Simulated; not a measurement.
Geometry relaxation of MnGa15As16 (part 1 of 3)

System: MnGa15As16 (defect cell, 32 atoms in the cell).
Method: DFT PBE, scalar-relativistic, plane waves, PAW, spin-polarised.

The structure derives from an entry of the Crystallography Open Database. Figures and captions count atoms from 1; the log counts them from 0 in places.

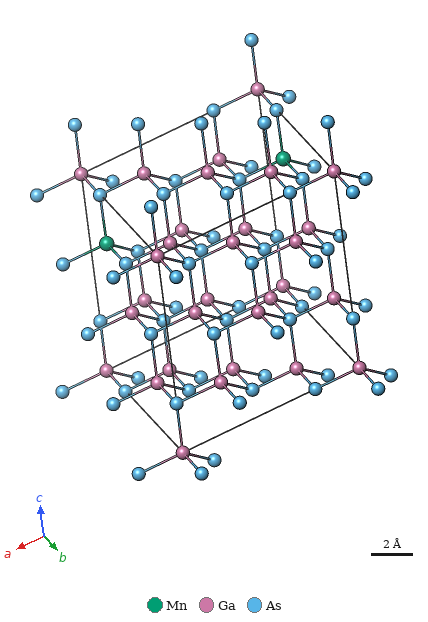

**Figure 1.** The starting structure (ball-and-stick view of the cell of the calculation, seen at an oblique angle; bonded neighbours outside the cell are drawn too).

### The input
```yaml
crystal:
  lattice:
    - [-5.7453846371, 5.7453846371, -5.7453846371]
    - [5.7453846371, -5.7453846371, -5.7453846371]
    - [-5.7453846371, -5.7453846371, 5.7453846371]
  atoms:
    - { symbol: Mn, position: [-0.0002088305, 0.2493133654, 0.7499936551], spin: 2.0 }
    - { symbol: Ga, position: [0.7527182568, 0.2505480285, 1.0007373887] }
    - { symbol: Ga, position: [0.500923063, 0.2497972286, 0.2503885977] }
    - { symbol: Ga, position: [0.2524208927, -0.0009788677, 0.7499290826] }
    - { symbol: Ga, position: [0.2503224889, 0.2490921552, 0.5010063968] }
    - { symbol: Ga, position: [1.0016348571, 1.0014020308, 1.0007646564] }
    - { symbol: Ga, position: [0.7485460675, -0.0022941478, 0.247471863] }
    - { symbol: Ga, position: [0.5009391423, 0.7499861462, 0.7498865483] }
    - { symbol: Ga, position: [0.5020356876, -0.0002452284, 0.4992701915] }
    - { symbol: Ga, position: [0.2484674221, 0.7481266893, 0.9986783758] }
    - { symbol: Ga, position: [0.0007026614, 0.7495360927, 0.249653551] }
    - { symbol: Ga, position: [0.7499987741, 0.5017368118, 0.7499245853] }
    - { symbol: Ga, position: [0.7507901147, 0.7507036725, 0.4995496406] }
    - { symbol: Ga, position: [0.4988443413, 0.4976335648, 0.9985629489] }
    - { symbol: Ga, position: [0.2515438044, 0.5004494215, 0.2528166828] }
    - { symbol: Ga, position: [-8.5628e-05, 0.4995875011, 0.5014286258] }
    - { symbol: As, position: [-0.0020658676, 0.4964489321, 0.7499799736] }
    - { symbol: As, position: [0.7504829484, 0.4997107509, -0.0003701348] }
    - { symbol: As, position: [0.5003235105, 0.4994001151, 0.2499326924] }
    - { symbol: As, position: [0.2467775878, 0.2469670308, 0.7498313587] }
    - { symbol: As, position: [0.2505111657, 0.4997981416, 0.5020432419] }
    - { symbol: As, position: [0.0034891124, 0.2523073117, 5.23343e-05] }
    - { symbol: As, position: [0.7506458767, 0.2494856785, 0.2501030625] }
    - { symbol: As, position: [0.5028045388, 0.0002512544, 0.7500030424] }
    - { symbol: As, position: [0.5008293055, 0.2499644524, 0.50036036] }
    - { symbol: As, position: [0.2510044424, -4.19406e-05, 2.869e-07] }
    - { symbol: As, position: [0.0002130631, -0.0005183108, 0.2500771781] }
    - { symbol: As, position: [0.7511143808, 0.7519944668, 0.7501601235] }
    - { symbol: As, position: [0.7534836672, 0.002286451, 0.5000687845] }
    - { symbol: As, position: [0.4984423893, 0.7476984143, -0.0021210989] }
    - { symbol: As, position: [0.2505633115, 0.749334289, 0.2499209271] }
    - { symbol: As, position: [0.000845089, 0.749931217, 0.499929238] }
  host:
    lattice:
      - [0.0, 2.8726923185, 2.8726923185]
      - [2.8726923185, 0.0, 2.8726923185]
      - [2.8726923185, 2.8726923185, 0.0]
    atoms:
      - { symbol: Ga, position: [0.0, 0.0, 0.0] }
      - { symbol: As, position: [0.25, 0.25, 0.25] }
basis:
  ecutwfc: 420
  xc_grid: 2
kpoints:
  mp_grid: { grid: [2, 2, 2], shift: [0.5, 0.5, 0.5] }
hamiltonian:
  xc: pbe
scf:
  occupations: { method: gaussian, width: 0.02 }
output:
  forces: true
  stress: false
  eigenvalues: true
  populations: true
  charged_corrections: { defect_position: [0.0, 0.25, 0.75] }
  write_density: true
  write_potential: true
  elf: true
  volumetric_format: npy
magnetization:
  spin_polarized: true
relax:
  adjacent_minimum: "off"
  f_tol: 0.025
  max_steps: 60
```

Command:
```bash
dft run input.yaml --threads 8 --pin off --max-ram 22528MiB --backend cpu --events-out ev --progress --plain --runs-dir out
```

### Log
```
Engine: dft, aarch64-unknown-linux-gnu
Pseudopotentials: kind: paw
Pseudopotential: Mn, paw, valence charge 15, recommended cutoff 420 eV (normal), Mn.paw
Pseudopotential: Ga, paw, valence charge 13, recommended cutoff 420 eV (normal), Ga.paw
Pseudopotential: As, paw, valence charge 15, recommended cutoff 420 eV (normal), As.paw
Functional definition: PBE
  parameter kappa = 0.804
  parameter beta = 0.06672455060314922
  exchange = pbe_x(kappa = kappa, mu = beta*pi^2/3)
  correlation = pbe_c(beta = beta)
Crystal: 32 atoms, lattice volume = 758.608 Å³
Basis set: ecut = 420 eV, 14771 PW (Γ), exchange–correlation on 144×144×144 points (8 copies of the dense FFT grid, shifted against one another)
Bands: 272, of which v1, the nominal top of the filled ones, is band 225 counted from 1 (224 counted from 0)
Symmetry: 1 space group operations
Space group: P1 (ITA 1), of the structure as read, at distance tolerance 9.1e-5 Å
Magnetic group: BNS 1.1 (UNI 1), of the structure as read, at distance tolerance 9.1e-5 Å
k-points: 4 of 8 (time reversal used)
Non-local potential: Mn, projectors of the file, l = 0: 3, l = 1: 2, l = 2: 3, l = 3: 1
Non-local potential: Ga, projectors of the file, l = 0: 2, l = 1: 2, l = 2: 3, l = 3: 1
Non-local potential: As, projectors of the file, l = 0: 2, l = 1: 2, l = 2: 3, l = 3: 1
PAW form: soft (Blöchl's): semilocal exchange-correlation on the pseudo side does not see the compensation charge
PAW one-centre angular grid: Mn, 590 points (default); XC on 64 Gauss nodes
PAW one-centre angular grid: Ga, 590 points (default); XC on 64 Gauss nodes
PAW one-centre angular grid: As, 590 points (default); XC on 64 Gauss nodes
Initial density: superposition of atomic densities (chi_scale 0.1, normalization cell, long waves kept (reshape's long-wave potential 0.13 eV rms))
Starting moments: Σ|m| = 2 μB on 1 of 32 sites
Initial wavefunctions: pseudopotential atomic-orbital guess
Functional: x = pbe(κ = 0.804, μ = 0.2195149727645171), c = pbe(β = 0.06672455060314922)
SCF iter   1: F=—  HF=-138352.740028 eV  |F-HF|=—  |Δ(HF+E_count)|=         —  Δρ=3.06e-2 (↑3.06e-2 ↓1.96e-2)  dr2=3.20e1  dr2_m=4.59e-1  M=2.728 μB ∫|m|=2.856 μB  β_m=0.30  ethr=3.10e-3  ⟨swp⟩=5.6  Hψ=7396  notcnv=0
Mixer restart at iter 1: flushing history
preconditioner: auto → Kerker (q_TF=auto, 2.501 Å⁻¹)  [metal: Δε(μ)=0.005 eV  Ē_g=13.321 eV  σ=0.020 eV  W_gap=0.13  n_scr=200 (ndim 8)  ℏωp=22.6 eV  f_vac=0.005  D(μ)=37.70/eV (n_scr^D=368)]
spin=Collinear: Kerker preconditioning applied to the charge; magnetization (m = ρ↑ − ρ↓) channel mixes plain (no charge-response kernel on spin).
SCF iter   2: F=—  HF=-138353.113599 eV  |F-HF|=—  |Δ(HF+E_count)|=   3.74e-1  Δρ=1.76e-2 (↑1.76e-2 ↓1.40e-2)  dr2=1.33e1  dr2_m=2.71e-1  M=2.999 μB ∫|m|=3.104 μB  β_m=0.46  ethr=3.10e-3  ⟨swp⟩=2.6  Hψ=4364  notcnv=0  defer=315
SCF iter   3: F=—  HF=-138352.076414 eV  |F-HF|=—  |Δ(HF+E_count)|=    1.04e0  Δρ=1.28e-2 (↑1.28e-2 ↓7.59e-3)  dr2=5.38e0  dr2_m=3.14e-1  M=3.560 μB ∫|m|=3.659 μB  β_m=0.54  ethr=2.96e-3  ⟨swp⟩=2.0  Hψ=2551  notcnv=0  defer=324
SCF iter   4: F=—  HF=-138351.376179 eV  |F-HF|=—  |Δ(HF+E_count)|=   7.00e-1  Δρ=7.72e-3 (↑3.37e-3 ↓7.72e-3)  dr2=5.96e-1  dr2_m=1.11e-1  M=4.000 μB ∫|m|=4.215 μB  β_m=0.77  ethr=1.20e-3  ⟨swp⟩=3.0  Hψ=2595  notcnv=0  defer=324
SCF iter   5: F=—  HF=-138352.061459 eV  |F-HF|=—  |Δ(HF+E_count)|=   6.85e-1  Δρ=5.70e-3 (↑2.27e-3 ↓5.70e-3)  dr2=3.23e-1  dr2_m=8.12e-2  M=4.000 μB ∫|m|=4.386 μB  β_m=0.77  ethr=1.32e-4  ⟨swp⟩=2.8  Hψ=4343  notcnv=0  defer=323
SCF iter   6: F=—  HF=-138352.076948 eV  |F-HF|=—  |Δ(HF+E_count)|=   1.55e-2  Δρ=2.46e-3 (↑2.46e-3 ↓2.24e-3)  dr2=4.20e-2  dr2_m=3.13e-2  M=4.000 μB ∫|m|=4.575 μB  β_m=0.89  ethr=7.17e-5  ⟨swp⟩=3.0  Hψ=4061  notcnv=0  defer=323
preconditioner: auto → Resta (q_TF=auto, 2.501 Å⁻¹)  ε∞=3.7  [insulator: Δε(μ)=0.097 eV  Ē_g=13.890 eV  σ=0.020 eV  W_gap=0.50  n_scr=200 (ndim 8)  ℏωp=22.6 eV  f_vac=0.083  D(μ)=14.14/eV (n_scr^D=78)  ε∞_Penn≈3.7]
spin=Collinear: Resta preconditioning applied to the charge; magnetization (m = ρ↑ − ρ↓) channel mixes plain (no charge-response kernel on spin).
SCF iter   7: F=—  HF=-138352.109641 eV  |F-HF|=—  |Δ(HF+E_count)|=         —  Δρ=2.51e-3 (↑2.51e-3 ↓5.74e-4)  dr2=6.77e-2  dr2_m=8.31e-3  M=4.000 μB ∫|m|=4.601 μB  β_m=0.89  ethr=9.33e-6  ⟨swp⟩=2.1  Hψ=4194  notcnv=0  defer=323
Mixer restart at iter 7: flushing history
SCF iter   8: F=—  HF=-138352.135741 eV  |F-HF|=—  |Δ(HF+E_count)|=   2.61e-2  Δρ=2.95e-3 (↑2.95e-3 ↓1.34e-3)  dr2=1.26e-1  dr2_m=5.06e-3  M=4.000 μB ∫|m|=4.603 μB  β_m=0.53  ethr=9.33e-6  ⟨swp⟩=3.0  Hψ=4177  notcnv=0  defer=323
SCF iter   9: F=—  HF=-138352.110402 eV  |F-HF|=—  |Δ(HF+E_count)|=   2.53e-2  Δρ=2.69e-4 (↑2.53e-4 ↓2.69e-4)  dr2=1.61e-3  dr2_m=2.38e-5  M=4.000 μB ∫|m|=4.605 μB  β_m=0.75  ethr=9.33e-6  ⟨swp⟩=2.6  Hψ=4259  notcnv=0  defer=323
SCF iter  10: F=—  HF=-138352.110460 eV  |F-HF|=—  |Δ(HF+E_count)|=   5.85e-5  Δρ=1.31e-4 (↑1.31e-4 ↓1.11e-4)  dr2=3.89e-4  dr2_m=3.93e-6  M=4.000 μB ∫|m|=4.608 μB  β_m=0.61  ethr=3.57e-7  ⟨swp⟩=2.0  Hψ=3998  notcnv=0  defer=323
SCF iter  11: F=—  HF=-138352.110298 eV  |F-HF|=—  |Δ(HF+E_count)|=   1.62e-4  Δρ=6.47e-5 (↑6.47e-5 ↓2.96e-5)  dr2=6.66e-5  dr2_m=5.51e-6  M=4.000 μB ∫|m|=4.609 μB  β_m=0.81  ethr=8.63e-8  ⟨swp⟩=2.0  Hψ=3969  notcnv=0  defer=323
SCF iter  12: F=—  HF=-138352.110379 eV  |F-HF|=—  |Δ(HF+E_count)|=   8.12e-5  Δρ=1.44e-5 (↑9.36e-6 ↓1.44e-5)  dr2=8.77e-6  dr2_m=1.11e-7  M=4.000 μB ∫|m|=4.610 μB  β_m=0.73  ethr=1.48e-8  ⟨swp⟩=2.0  Hψ=3969  notcnv=0  defer=323
SCF iter  13: F=-138352.110380 eV  HF=-138352.110381 eV  |F-HF|=5.24e-7  |Δ(HF+E_count)|=   1.60e-6  Δρ=8.58e-6 (↑8.58e-6 ↓3.67e-6)  dr2=1.13e-6  dr2_m=6.93e-8  M=4.000 μB ∫|m|=4.610 μB  ethr=1.95e-9  ⟨swp⟩=12.4  Hψ=17580  notcnv=0
SCF 1 converged in 13 iterations: F = -138352.110380 eV  dr2 = 1.13e-6
  greatest PAW one-centre occupation: 1.002 electrons in one spin orbital (limit 2), on the Mn atom at site 0 (counted from 0), in its partial waves of l = 1
relax step   1: F+E_penalty+E_count = -138352.11037998 eV  Δ(F+E_penalty+E_count) = +0.000e0 eV  max|allowed force component| = 1.863e-2 eV/Å  Δτ_max = 0.0000 Å  (13 SCF iters, dr2 threshold 1.56e-5 eV, accepted)
Initial density: handed on by an earlier stage of this run
Starting moments: Σ|m| = 2 μB on 1 of 32 sites; this step starts from the density that it was given
Initial wavefunctions: those handed on with the density
iter 1 solved again at ethr=5.87e-11 eV; its pass at ethr=3.10e-3 eV (dr2=2.64e-7 eV) is discarded
SCF iter   1: F=—  HF=-138352.110380 eV  |F-HF|=—  |Δ(HF+E_count)|=         —  Δρ=6.17e-6 (↑6.17e-6 ↓5.14e-6)  dr2=2.64e-7  dr2_m=1.61e-7  M=4.000 μB ∫|m|=4.610 μB  β_m=0.65  ethr=5.87e-11  ⟨swp⟩=1.0  Hψ=5072  notcnv=0
preconditioner: auto → Resta (q_TF=auto, 2.501 Å⁻¹)  ε∞=3.7  [insulator: Δε(μ)=0.099 eV  Ē_g=13.900 eV  σ=0.020 eV  W_gap=0.50  n_scr=200 (ndim 8)  ℏωp=22.6 eV  f_vac=0.091  D(μ)=14.15/eV (n_scr^D=78)  ε∞_Penn≈3.7]
spin=Collinear: Resta preconditioning applied to the charge; magnetization (m = ρ↑ − ρ↓) channel mixes plain (no charge-response kernel on spin).
SCF iter   2: F=—  HF=-138352.110381 eV  |F-HF|=—  |Δ(HF+E_count)|=   2.03e-7  Δρ=4.07e-6 (↑4.07e-6 ↓1.62e-6)  dr2=1.12e-7  dr2_m=3.18e-8  M=4.000 μB ∫|m|=4.610 μB  β_m=0.58  ethr=5.86e-11  ⟨swp⟩=2.0  Hψ=3977  notcnv=0
SCF iter   3: F=—  HF=-138352.110381 eV  |F-HF|=—  |Δ(HF+E_count)|=   1.39e-7  Δρ=1.16e-6 (↑1.16e-6 ↓9.30e-7)  dr2=4.36e-8  dr2_m=8.69e-10  M=4.000 μB ∫|m|=4.610 μB  β_m=0.71  ethr=2.50e-11  ⟨swp⟩=2.0  Hψ=3974  notcnv=0
SCF iter   4: F=—  HF=-138352.110381 eV  |F-HF|=—  |Δ(HF+E_count)|=   1.02e-7  Δρ=9.73e-7 (↑3.61e-7 ↓9.73e-7)  dr2=1.87e-8  dr2_m=1.25e-9  M=4.000 μB ∫|m|=4.610 μB  β_m=0.86  ethr=9.69e-12  ⟨swp⟩=2.0  Hψ=3977  notcnv=0
SCF iter   5: F=-138352.110381 eV  HF=-138352.110381 eV  |F-HF|=3.46e-9  |Δ(HF+E_count)|=   3.27e-8  Δρ=6.21e-7 (↑6.21e-7 ↓3.91e-7)  dr2=2.61e-9  dr2_m=1.23e-9  M=4.000 μB ∫|m|=4.610 μB  ethr=4.16e-12  ⟨swp⟩=5.1  Hψ=12626  notcnv=0
SCF 2 converged in 5 iterations: F = -138352.110381 eV  dr2 = 2.61e-9
relax step   2: F+E_penalty+E_count = -138352.11038086 eV  Δ(F+E_penalty+E_count) = -8.818e-7 eV  max|allowed force component| = 1.864e-2 eV/Å  Δτ_max = 0.0000 Å  (5 SCF iters, accepted)
```

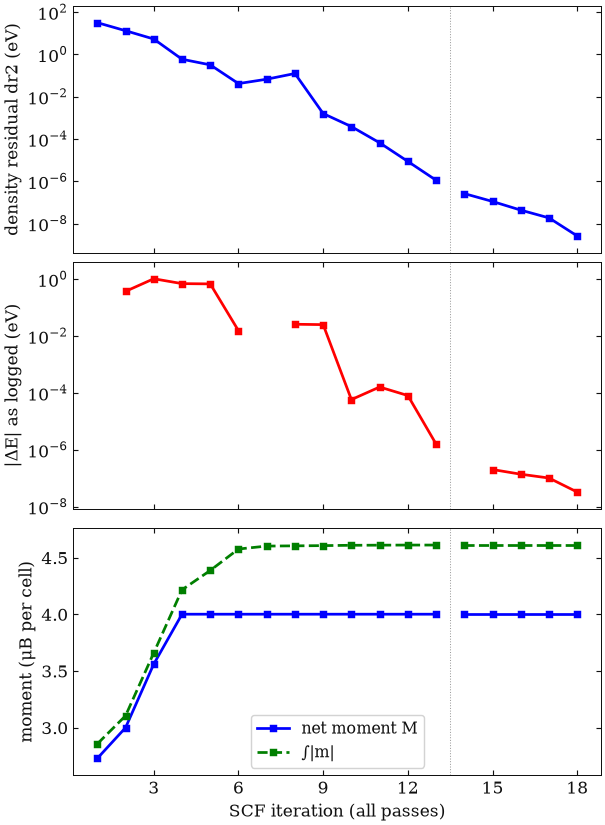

**Figure 2.** Convergence of the self-consistent field: density residual dr2, size of the energy change and magnetic moment against the SCF iteration. The dotted lines part the SCF passes of the relaxation: geometry steps, rejected trials and re-solves on a re-selected basis. The passes take 13 and 5 iterations. The net moment goes from 2.7 to 4.0 μB per cell.

```
SCF converged after 5 iterations
Magnetization: 4.0000 μB (227.0000 up, 223.0000 down)
Absolute magnetization: 4.6002 μB (∫|ρ↑−ρ↓|, with the PAW one-centre terms)
Spin contamination: 0.3815 ħ² per cell (⟨S²⟩ above its minimum at these occupations)
Per-site moments (μB) at R_I (Å): [(3.568228970365275, 1.0170542932332396), (0.006280336547523688, 1.0273919931783257), (0.0025422473811306605, 1.0259074398959338), (0.007116073740361312, 1.025879738148123), (0.006296918851341404, 1.0271254946418977), (0.006261240202458316, 1.0266729214308223), (0.007024702041145842, 1.0240303138185605), (0.0037054699642700135, 1.023850660138396), (0.0063118974603630805, 1.0272762150736057), (0.0063226091373249065, 1.026832217295562), (0.0025488800997958477, 1.0255670882486714), (0.007083724106433277, 1.0251185407978054), (0.006270541339299717, 1.0265335703463723), (0.006337585557916051, 1.027428810483491), (0.007020561457354443, 1.0249652817874364), (0.006320911440933965, 1.0272032094352155), (-0.0372411248400894, 1.0170542932332396), (-0.002010272582307119, 1.0263225257880668), (-0.002008841809735451, 1.0260438335341244), (-0.037806576910402734, 1.0173276204011303), (0.0009515427684536262, 1.0241641911821961), (-0.03785285579927421, 1.0173971022994848), (-0.00203597865840297, 1.0259074398959338), (0.0010190002286499125, 1.024627978577394), (-0.0020114180088079037, 1.0260115619023003), (-0.001952941260652798, 1.026429454510719), (-0.002026680823185373, 1.0260991368161796), (0.001080326165234734, 1.023850660138396), (-0.03763434974622229, 1.0170852783928819), (0.0009699239183800409, 1.0245751027071335), (-0.001995641644340917, 1.0255670882486714), (-0.001963597773574709, 1.0266246292644008)]
Free energy (F): -138352.110381 eV
Harris-Foulkes:  -138352.110381 eV  (|F-HF|=3.46e-9)
Internal energy: -138352.107551 eV  (E = F + TS)
E sigma→0 (E₀):  -138352.108966 eV
Entropy (-TS):   -0.002830 eV (-0.088 meV/atom)
Fermi energy:    7.487349 eV
--- Per-component energies (eV) ---
  E_band       = -5514.648441
  E_kinetic    = 3674.949141
  E_local      = -64265.328083  (includes V_loc(G=0)·N_el)
  E_nonlocal   = -4109.877458
  E_hartree    = 32112.043554
  E_xc         = -2407.741954
  E_vxc        = -2270.477958  (∫ρ·V_xc dr)
  E_paw        = -60504.037730  (= ΣΔE_a)
  E_vpaw       = -2768.005430  (= ΣTr[D̂ρ^β])
  E_aug_tail   = -0.001611  (compensation charges beyond the density's cutoff)
  E_ewald      = -42852.113410
  E_smearing   = -0.002830  (= −TS)
  E_closure    = 0.000000  (closes the sum)
  Σ components = -138352.110381   (vs F -138352.110381, Δ=0.00e0)
```

Cost: the PBE relaxation behind this (32 atoms in its input) needed 2.4 min on 8 threads of Arm Neoverse V2, with a peak memory of 7.1 GiB. The machine was shared, so the time is rough. The program was a development build.
